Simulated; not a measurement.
**HfS2: optical spectrum from first principles**

Aim: the dielectric function of HfS2, and the optical constants that follow from it.

Program: an electronic-structure code. Level of theory: DFT, LDA, plane-wave PAW, default files, scalar-relativistic, independent-particle optical response without local fields. Results are calculated unless marked as measured.

**Measured values to reproduce.**

For HfS2, 1T octahedral layered (bulk crystal), “Stress-Tuned Optical Transitions in Layered 1T-MX2 (M= Hf, Zr, Sn; X= S, Se) Crystals” (2022, arxiv:2210.12074) quotes earlier work: band gap (fundamental indirect gap, quoted from earlier experiment) 1.96 eV [Literature value; other experiments cited in the same table give 1.80 and 1.87 eV.].

### 1. Set-up

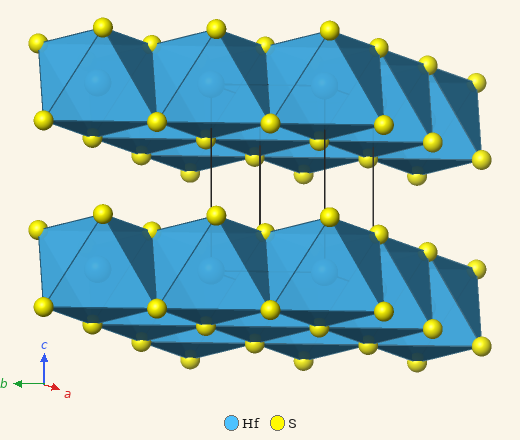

Start, viewed from a free direction; hafnium blue, sulfur yellow. 2×2×1 cells are drawn. Some periodic images of atoms are drawn too.

### 2. Ground state and bands

The self-consistent density comes first; it also tells whether there is a gap, which decides the occupations and the need for a Drude term.

This step: DFT, LDA, plane-wave PAW, default files, scalar-relativistic, ground state.

Input file input.yaml:

```yaml
crystal:
  lattice:
    - [3.63966418, 0.0, 0.0]
    - [-1.81983209, 3.1520416411, 0.0]
    - [0.0, 0.0, 6.05556247]
  atoms:
    - { symbol: Hf, position: [0.0, 0.0, 0.0] }
    - { symbol: S, position: [0.3333333333, 0.6666666667, 0.23604795] }
    - { symbol: S, position: [0.6666666667, 0.3333333333, 0.76395205] }
kpoints:
  mp_grid: { grid: [8, 8, 4] }
  band_path:
    path:
      - [[0.0, 0.0, 0.0], [0.5, 0.0, 0.0], [0.33333333, 0.33333333, 0.0], [0.0, 0.0, 0.0], [0.0, 0.0, 0.5], [0.5, 0.0, 0.5], [0.33333333, 0.33333333, 0.5], [0.0, 0.0, 0.5]]
      - [[0.5, 0.0, 0.5], [0.5, 0.0, 0.0]]
      - [[0.33333333, 0.33333333, 0.0], [0.33333333, 0.33333333, 0.5]]
    npoints: 5
scf:
  occupations: { method: fermi_dirac, width: 0.05 }
  n_extra_bands: 7
hamiltonian:
  xc: lda
  pseudopotentials: { kind: paw }
output:
  forces: true
  stress: true
  populations: true
  write_bands: true
```

Run with:

```bash
> dft run input.yaml --threads 4 --pin off --max-ram 8192MiB --backend cpu --events-out ev --progress --plain --runs-dir out
```

Numbers of over 12 decimals in the logs are rounded to 6 here.

Output:

```text
scf.n_extra_bands = 7 over 19 filled bands (N_el = 38.0): the run solves 26 bands
Engine: dft, x86_64-unknown-linux-gnu
Pseudopotentials: kind: paw
Pseudopotential: Hf, paw, valence charge 26, recommended cutoff 420 eV (normal), Hf.paw
Pseudopotential: S, paw, valence charge 6, recommended cutoff 420 eV (normal), S.paw
Functional definition: SPW92
  exchange = slater_x
  correlation = pw_c
Crystal: 3 atoms, lattice volume = 69.472 Å³
Basis set: ecut = 420 eV, 1317 PW (Γ)
Bands: 26, of which v1, the nominal top of the filled ones, is band 19 counted from 1 (18 counted from 0)
Symmetry: 12 space group operations
Space group: P-3m1 (ITA 164), of the structure as read, at distance tolerance 4.1e-5 Å
k-points: 35 of 256
Non-local potential: Hf, projectors of the file, l = 0: 3, l = 1: 2, l = 2: 2, l = 3: 3
Non-local potential: S, projectors of the file, l = 0: 2, l = 1: 2, l = 2: 2
PAW form: soft (Blöchl's): semilocal exchange-correlation on the pseudo side does not see the compensation charge
PAW frozen core: Hf, regenerated for the run's functional, and the local potential with it (the file was generated under x = pbe(κ = 0.804, μ = 0.219515), c = pbe(β = 0.066725))
PAW frozen core: S, regenerated for the run's functional, and the local potential with it (the file was generated under x = pbe(κ = 0.804, μ = 0.219515), c = pbe(β = 0.066725))
PAW one-centre angular grid: Hf, 590 points (default); XC on 64 Gauss nodes
PAW one-centre angular grid: S, 110 points (default); XC on 64 Gauss nodes
Initial density: superposition of atomic densities (neutral atoms: chi_scale 0, normalization atom), corrected by the library's trained network
Initial wavefunctions: pseudopotential atomic-orbital guess
Functional: x = slater, c = lda
SCF iter   1: F=—  HF=-17220.628003 eV  |F-HF|=—  |Δ(HF+E_count)|=         —  Δρ=7.21e-3  dr2=6.36e-2  ethr=1.77e-3  ⟨swp⟩=5.6  Hψ=3932  notcnv=0
preconditioner: auto → Resta (q_TF=auto, 2.467 Å⁻¹)  ε∞=4.5  [insulator: Δε(μ)=0.898 eV  Ē_g=13.128 eV  σ=0.050 eV  W_gap=1.00  n_scr=22 (ndim 8)  ℏωp=24.4 eV  f_vac=0.109  D(μ)=0.00/eV (n_scr^D=0)  ε∞_Penn≈4.5]
SCF iter   2: F=—  HF=-17220.615067 eV  |F-HF|=—  |Δ(HF+E_count)|=   1.29e-2  Δρ=2.96e-3  dr2=3.60e-3  ethr=1.67e-4  ⟨swp⟩=2.3  Hψ=1532  notcnv=0  defer=64
SCF iter   3: F=—  HF=-17220.614070 eV  |F-HF|=—  |Δ(HF+E_count)|=   9.97e-4  Δρ=1.44e-3  dr2=1.09e-3  ethr=9.47e-6  ⟨swp⟩=2.3  Hψ=1321  notcnv=0  defer=64
SCF iter   4: F=—  HF=-17220.613765 eV  |F-HF|=—  |Δ(HF+E_count)|=   3.05e-4  Δρ=6.40e-4  dr2=2.62e-4  ethr=2.86e-6  ⟨swp⟩=2.6  Hψ=1619  notcnv=0  defer=64
SCF iter   5: F=—  HF=-17220.613741 eV  |F-HF|=—  |Δ(HF+E_count)|=   2.41e-5  Δρ=1.19e-4  dr2=1.57e-5  ethr=6.88e-7  ⟨swp⟩=2.3  Hψ=1368  notcnv=0  defer=64
SCF iter   6: F=—  HF=-17220.613748 eV  |F-HF|=—  |Δ(HF+E_count)|=   6.98e-6  Δρ=2.96e-5  dr2=9.25e-7  ethr=4.13e-8  ⟨swp⟩=2.1  Hψ=1398  notcnv=0  defer=64
SCF iter   7: F=-17220.613748 eV  HF=-17220.613748 eV  |F-HF|=9.61e-9  |Δ(HF+E_count)|=   4.26e-7  Δρ=6.06e-6  dr2=3.79e-8  ethr=2.63e-10  ⟨swp⟩=9.6  Hψ=4344  notcnv=0
SCF 1 converged in 7 iterations: F = -17220.613748 eV  dr2 = 3.79e-8
  greatest PAW one-centre occupation: 0.998 electrons in one spin orbital (limit 2), on the Hf atom at site 0 (counted from 0), in its partial waves of l = 3
NSCF: frozen V_eff on 48 k-points
SCF converged after 7 iterations
Free energy (F): -17220.613748 eV
Harris-Foulkes:  -17220.613748 eV  (|F-HF|=9.61e-9)
Internal energy: -17220.613746 eV  (E = F + TS)
E sigma→0 (E₀):  -17220.613747 eV
Entropy (-TS):   -0.000002 eV (-0.001 meV/atom)
Fermi energy:    8.717558 eV
--- Per-component energies (eV) ---
  E_band       = -239.875456
  E_kinetic    = 634.786004
  E_local      = -8487.204704  (includes V_loc(G=0)·N_el)
  E_nonlocal   = -1173.499617
  E_hartree    = 3910.516784
  E_xc         = -489.249154
  E_vxc        = -441.000740  (∫ρ·V_xc dr)
  E_paw        = -7822.422265  (= ΣΔE_a)
  E_vpaw       = 1406.007139  (= ΣTr[D̂ρ^β])
  E_aug_tail   = 0.000002  (compensation charges beyond the density's cutoff)
  E_ewald      = -3796.304433
  E_core_change = 2.763638  (= ΣΔE_core)
  E_smearing   = -0.000002  (= −TS)
  E_closure    = 0.000000  (closes the sum)
  Σ components = -17220.613748   (vs F -17220.613748, Δ=0.00e0)
--- Forces (eV/Å), atoms counted from 1 ---
  atom   1  Hf     0.00000000     0.00000000     0.00000000
  atom   2  S      0.00000000    -0.00000000    -0.21229053
  atom   3  S      0.00000000     0.00000000     0.21229053
  max |Σ_I F_I| component: 3.70e-17 eV/Å
--- Stress (GPa, compression-positive) ---
       -4.499077       0.000000       0.000000
        0.000000      -4.499077       0.000000
        0.000000       0.000000      -2.774659
  P = ⅓ Tr σ = -3.9243 GPa (-39.243 kbar)
--- Band table (eV; the first three rows and the last of 35) ---
  k-point 0: bands = [... 15 lower, 5.3974, 8.1307, 8.1667, 8.1667, 10.0461, 10.0461, 10.7132, 13.3781, ... 3 higher]
  k-point 1: bands = [... 15 lower, 5.4103, 7.3459, 8.1205, 8.1205, 10.0309, 10.0309, 10.8918, 13.8370, ... 3 higher]
  k-point 2: bands = [... 15 lower, 5.4234, 6.5146, 8.0750, 8.0750, 10.0155, 10.0155, 10.9723, 14.0059, ... 3 higher]
  k-point 34: bands = [... 15 lower, 5.0641, 5.9652, 6.3459, 6.6781, 10.5231, 11.5135, 11.7352, 13.8027, ... 3 higher]
--- Löwdin populations: 3 sites ---
  site symbol       q [e]
     0     Hf     25.2983
     1      S      6.2801
     2      S      6.2801
  spilling = 0.003726 (of n_electrons = 38.000000)
```

Wall time 3.5 s (4 threads of Intel Xeon at 2.50GHz (Skylake/Cascade Lake), shared host); peak memory 0.42 GiB.

In the SCF lines HF is the Harris–Foulkes energy and dr2 the Hartree energy of the density residual, in eV; the loop may stop once dr2 is under the threshold and the program's other checks hold. Hψ counts applications of the Hamiltonian.

Numbers from this step:

- free energy: -17220.6137 eV
- Fermi energy: 8.718 eV
- gap by band count: 1.021 eV
- electrons: 38
- symmetry operations: 12
- pressure: -3.924 GPa
- volume: 69.47 Å³
- gap on the path: 1.017 eV
- least direct gap on the path: 1.828 eV

There is a gap, 1.02 eV on the path, so no carriers' term is needed. The cell is left with a pressure of -3.9 GPa and forces up to 0.21 eV/Å, as it stands unrelaxed at this level.

Electronic bands along the path, in eV, zero at the Fermi level; v1 is the highest filled band, c1 the lowest empty one:

| point | v4 | v3 | v2 | v1 | c1 | c2 | c3 | c4 |
| --- | --- | --- | --- | --- | --- | --- | --- | --- |
| Γ | -3.32 | -0.59 | -0.55 | -0.55 | 1.33 | 1.33 | 2.00 | 4.66 |
| M | -3.00 | -2.97 | -2.31 | -1.76 | 0.65 | 3.35 | 3.35 | 5.62 |
| K | -4.03 | -2.58 | -2.58 | -2.17 | 1.91 | 3.07 | 3.07 | 5.04 |
| Γ | -3.32 | -0.59 | -0.55 | -0.55 | 1.33 | 1.33 | 2.00 | 4.66 |
| A | -3.29 | -2.20 | -0.64 | -0.64 | 1.30 | 1.30 | 2.25 | 5.29 |
| L | -3.11 | -2.85 | -1.58 | -1.43 | 0.50 | 3.34 | 3.39 | 5.11 |
| H | -4.18 | -2.59 | -2.30 | -2.30 | 2.08 | 2.76 | 2.76 | 5.58 |
| A | -3.29 | -2.20 | -0.64 | -0.64 | 1.30 | 1.30 | 2.25 | 5.29 |
| jump to L | -3.11 | -2.85 | -1.58 | -1.43 | 0.50 | 3.34 | 3.39 | 5.11 |
| M | -3.00 | -2.97 | -2.31 | -1.76 | 0.65 | 3.35 | 3.35 | 5.62 |
| jump to K | -4.03 | -2.58 | -2.58 | -2.17 | 1.91 | 3.07 | 3.07 | 5.04 |
| H | -4.18 | -2.59 | -2.30 | -2.30 | 2.08 | 2.76 | 2.76 | 5.58 |

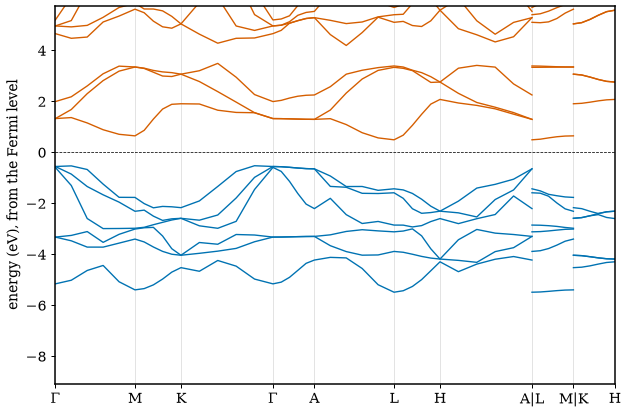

Electronic bands along the path; lines of filled and empty bands in two colours.

### 3. Spectrum

The spectrum is a sum over vertical transitions between filled and empty bands at the fixed density, so many empty bands are needed.

This step: DFT, LDA, plane-wave PAW, default files, scalar-relativistic, independent-particle optical response without local fields.

input.yaml, the sections that differ from step 2:

```yaml
kpoints:
  mp_grid: { grid: [8, 8, 4] }
scf:
  occupations: { method: fixed }
output:
  optics:
    e_range: [0, 14]
    de: 0.05
    sigma: 0.1
    nscf_kmesh: { grid: [9, 9, 4] }
    bands: { spectra_wanted_up_to: 14 }
# crystal, hamiltonian: as in step 2
```

Output:

```text
[...]
Crystal: 3 atoms, lattice volume = 69.472 Å³
Basis set: ecut = 420 eV, 1317 PW (Γ)
Bands: 23, of which v1, the nominal top of the filled ones, is band 19 counted from 1 (18 counted from 0)
Symmetry: 12 space group operations
[...]
k-points: 35 of 256
[...]
SCF iter   1: F=—  HF=-17220.627997 eV  |F-HF|=—  |Δ(HF+E_count)|=         —  Δρ=7.25e-3  dr2=6.46e-2  ethr=1.77e-3  ⟨swp⟩=4.9  Hψ=3039  notcnv=0  defer=67
[...]
SCF iter  11: F=-17220.613748 eV  HF=-17220.613748 eV  |F-HF|=0.00e0  |Δ(HF+E_count)|=  3.64e-12  Δρ=2.31e-8  dr2=5.92e-13  ethr=1.00e-12  ⟨swp⟩=4.1  Hψ=2301  notcnv=0
SCF 1 converged in 11 iterations: F = -17220.613748 eV  dr2 = 5.92e-13
[...]
NSCF: frozen V_eff on 43 k-points
[...]
output.optics: what the bands over the 42 summed would add to eps1, eps2 and the energy-loss function is held between a lower and an upper bound (6 Lanczos steps). eps1, eps2 and their loss function (loss_summed_bands) are given on every row as the summed bands alone make them. Along an axis, on a row where the two bounds hold the loss function to about 1 % of the greater of itself and 0.5 % of |1/eps|, its cell (loss_completed) is given, with the completed eps1 and eps2 that it is formed of (a cell that is left empty reads nan in the table and null in the record). The two bounds hold it so along every axis on all 281 rows up to 14.000 eV. [rest of the remark cut]
SCF converged after 11 iterations
Free energy (F): -17220.613748 eV
[...]
Internal energy: -17220.613748 eV  (E = F + TS)
E sigma→0 (E₀):  -17220.613748 eV
Fermi energy:    8.193226 eV
[...]
--- Band table (eV; the first three rows and the last of 35) ---
  k-point 0: bands = [... 15 lower, 5.3974, 8.1307, 8.1667, 8.1667, 10.0460, 10.0460, 10.7131, 13.3781]
  k-point 1: bands = [... 15 lower, 5.4102, 7.3459, 8.1205, 8.1205, 10.0308, 10.0308, 10.8918, 13.8369]
  k-point 2: bands = [... 15 lower, 5.4234, 6.5146, 8.0750, 8.0750, 10.0154, 10.0154, 10.9723, 14.0059]
  k-point 34: bands = [... 15 lower, 5.0640, 5.9652, 6.3459, 6.6781, 10.5231, 11.5135, 11.7352, 13.8027]
```

Elapsed: 77 s, on 4 threads; peak memory 0.94 GiB; 4.9 min of CPU time.

Read-outs, printed or worked out from the files:

| Item | Value |
| --- | --- |
| electronic dielectric constant ε∞, mean over x, y and z (by symmetry where fewer were run) | 10.13 |
| absorption onset, first axis (α over 10⁴ cm⁻¹, or the direct gap if that lies higher) | 1.827 eV |
| main peak of Im epsilon, first axis | 2.475 eV |
| photocurrent from vertical transitions in a film 500 nm thick on a perfect mirror (two passes), AM1.5G, no front reflection, all carriers collected | 18.90 mA/cm² |
| least direct gap on the mesh | 1.827 eV |
| bands summed | 42 |
| spectra valid up to | 20.03 eV |
| program's estimate of the k-sum error in Im epsilon | 0.11 % |
| electrons in the f-sum | 21.21 |

The Im ε has structure finer than the step of the table below, so its rows give means over 1 eV, whole bins alone (the curve runs from 0 to 14 eV). Peaks (eV: height): E ∥ x or y 2.5: 30.8, 6.1: 10.9; E ∥ z 2.0: 6.17, 5.9: 8.49, 8.4: 8.98, 13.4: 3.25.

Im ε against photon energy; means over each step:

| photon energy (eV) | E ∥ x or y | E ∥ z |
| --- | --- | --- |
| 1 | 0 | 0 |
| 2 | 10.8 | 3.68 |
| 3 | 11.7 | 4.00 |
| 4 | 3.73 | 3.47 |
| 5 | 6.99 | 4.79 |
| 6 | 9.77 | 7.73 |
| 7 | 7.22 | 7.35 |
| 8 | 4.79 | 7.62 |
| 9 | 3.75 | 6.48 |
| 10 | 3.32 | 2.70 |
| 11 | 1.87 | 2.04 |
| 12 | 1.95 | 1.86 |
| 13 | 2.01 | 2.44 |

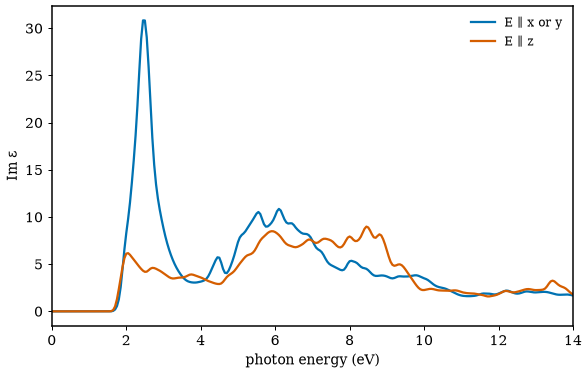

Im ε against photon energy.

The Re ε by photon energy:

| photon energy (eV) | E ∥ x or y | E ∥ z |
| --- | --- | --- |
| 0 | 11.4 | 7.58 |
| 1 | 12.7 | 8.16 |
| 2 | 24.0 | 10.2 |
| 3 | -2.92 | 5.81 |
| 4 | 4.65 | 5.69 |
| 5 | 7.85 | 7.84 |
| 6 | 3.26 | 4.34 |
| 7 | -2.02 | 2.71 |
| 8 | -0.512 | 1.38 |
| 9 | -1.13 | -3.79 |
| 10 | -1.60 | -2.03 |
| 11 | -1.17 | -1.08 |
| 12 | -0.208 | 0.0388 |
| 13 | -0.497 | -0.185 |
| 14 | -0.839 | -1.46 |

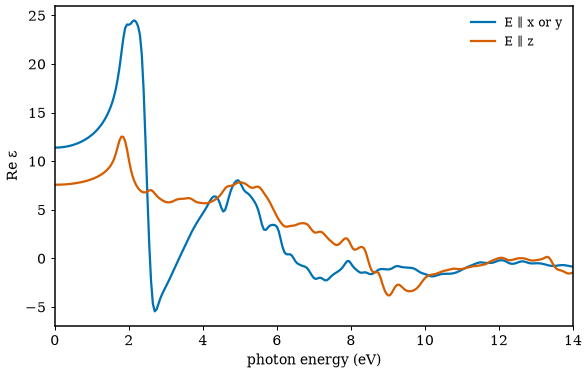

Re ε, plotted against photon energy.

(Continued in part 2 of 2.)

[Logs are printed without paths, hosts, clocks, repeated set-up lines and the standing remarks that a program may print on its own settings, such as how far it seeks lower states.]

[Hosts, paths, dates, database ids (printed as entryN), source tags and the programs' standing remarks are cut or masked in the printed files.]
